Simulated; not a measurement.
CH3ClZn: single-point calculation

CH3ClZn, computed with RKS B3LYP-D4/def2-TZVPP.

The geometry comes from this level: PBE0-D4/def2-TZVP.

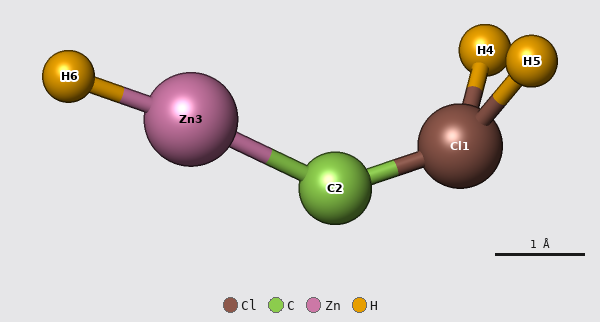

The structure as given in the input (ball-and-stick view, seen at a tilt; atoms are numbered from 1 in the order of the input). Sticks mark near contacts. Bond lengths as drawn: Cl–H 1.49 Å, C–Cl 1.54 Å, C–Zn 1.89 Å and H–Zn 1.53 Å.

## Key numbers

- outcome: converged
- total energy: −62022.5819 eV
- mean-field energy: −62022.4008 eV
- dispersion energy: −0.1811 eV
- SCF solution under orbital rotations: stable
- hardware: 2 threads of Arm Neoverse V2, 108 GiB of memory available, shared host
- wall time: 3.2 s (CPU time 6 s)
- peak memory: 0.3 GiB

## The input
```yaml
crystal:
  periodic: [false, false, false]
  atoms:
    - {symbol: Cl, position_ang: [-0.894282, -0.134064, -1.175086]}
    - {symbol: C, position_ang: [-0.552527, 0.764604, 0.030117]}
    - {symbol: Zn, position_ang: [0.671925, 0.756661, 1.468252]}
    - {symbol: H, position_ang: [0.114927, -0.671763, -2.135029]}
    - {symbol: H, position_ang: [-1.122191, -1.606949, -1.086895]}
    - {symbol: H, position_ang: [1.601680, 0.887186, 2.682102]}
basis:
  gaussian: {orbitals: def2-TZVPP}
hamiltonian: {xc: {name: B3LYP}, dispersion: d4}
```

Command:
```bash
dft run in.yaml --threads 2 --pin off --events-out ev --progress --plain --max-ram 4352MiB
```

## The program's output
```
Functional definition: B3LYP
  name "B3LYP"
  cite "Stephens, Devlin, Chabalowski & Frisch, J. Phys. Chem. 98, 11623 (1994) doi:10.1021/j100096a001"
  cite "Becke, Phys. Rev. A 38, 3098 (1988) doi:10.1103/PhysRevA.38.3098"
  cite "Lee, Yang & Parr, Phys. Rev. B 37, 785 (1988) doi:10.1103/PhysRevB.37.785"
  cite "Vosko, Wilk & Nusair, Can. J. Phys. 58, 1200 (1980) doi:10.1139/p80-159"
  parameter a0 = 0.2
  parameter ax = 0.72
  parameter ac = 0.81
  exchange = (1 - a0 - ax)*slater_x + ax*b88_x + a0*exact_x
  correlation = (1 - ac)*vwn_rpa_c + ac*lyp_c
1234 factors; their error is unknown
mean field evaluation 1: about -62009.6039 eV, gradient 8.0e1 eV
mean field evaluation 2: about -61943.6310 eV, gradient 1.6e2 eV
mean field evaluation 4: about -62019.5269 eV, gradient 4.1e1 eV
mean field evaluation 8: about -62022.3115 eV, gradient 1.4e-1 eV
mean field evaluation 16: about -62022.4005 eV, gradient 1.1e-4 eV
mean field -62022.40050973 eV, -2279.2811784397 hartree, gradient 3.0e-5 eV, S^2 0.000000; 0 other end points of the search recorded, 0 dependent functions left out
reference -62022.40076060 eV, -2279.2811876591 hartree; 28, 28 occupied and 151, 151 virtual orbitals, 1234 factors
Total energy: -62022.58187664 eV, -2279.2878435507 hartree
```
